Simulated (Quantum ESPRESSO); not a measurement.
# Mg: near-edge structure at the K edge

Mg in the tetragonal space group I4/mmm, with a = 3.672 Å and c = 3.359 Å. The nearest neighbours of the Mg atom in question are 14 Mg at 3.09 to 3.67 Å. The Mg K edge was computed with LDA in Quantum ESPRESSO's XSpectra, from dipole transitions into the empty bands. One of the 8 atoms of the repeated cell carries a core hole, and the excited electron sits in the lowest empty state. The lines are broadened by a Lorentzian of 0.4 eV half width that widens to 1.75 eV at 25 eV.

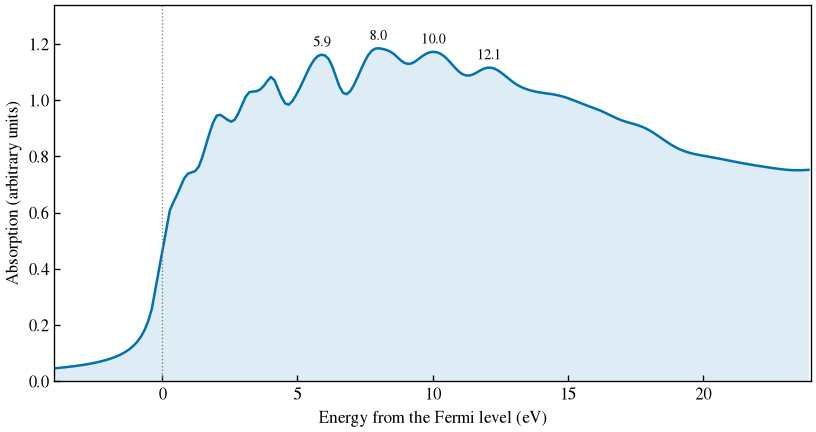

The highest maxima, equal to within 3 %, lie 5.9, 8.0 and 10.0 eV above the Fermi level; further maxima stand at 2.1 eV, 4.0 eV and 12.1 eV (80 %, 91 % and 94 % of its height). Half of the greatest height is reached at 0.2 eV. The cell is small for a core hole: its images are 6.2 Å away. Mg normally takes another structure (P6₃/mmc).

The underlying crystal structure is not the ambient form of Mg, or its cell was measured under non-ambient conditions.

Measured cost of the runs behind these results (LDA, Mg, cutoff 40 Ry), all on 4 MPI ranks of Arm Neoverse V1, shared host:

| program | run | atoms | k-mesh | core hole | wall time |
| --- | --- | --- | --- | --- | --- |
| Quantum ESPRESSO's pw.x | SCF | 1 | 11×11×11 | – | 2 s |
| Quantum ESPRESSO's pw.x | SCF | 8 | 5×5×5 | XCH | 14 s |
| Quantum ESPRESSO's xspectra.x | absorption spectrum | 8 | 6×6×6 | XCH | 4.1 min |

Each time is that of one step. Some steps read the files of earlier runs, which need not all be listed here.

[This study's Quantum ESPRESSO runs used version 7.5.]
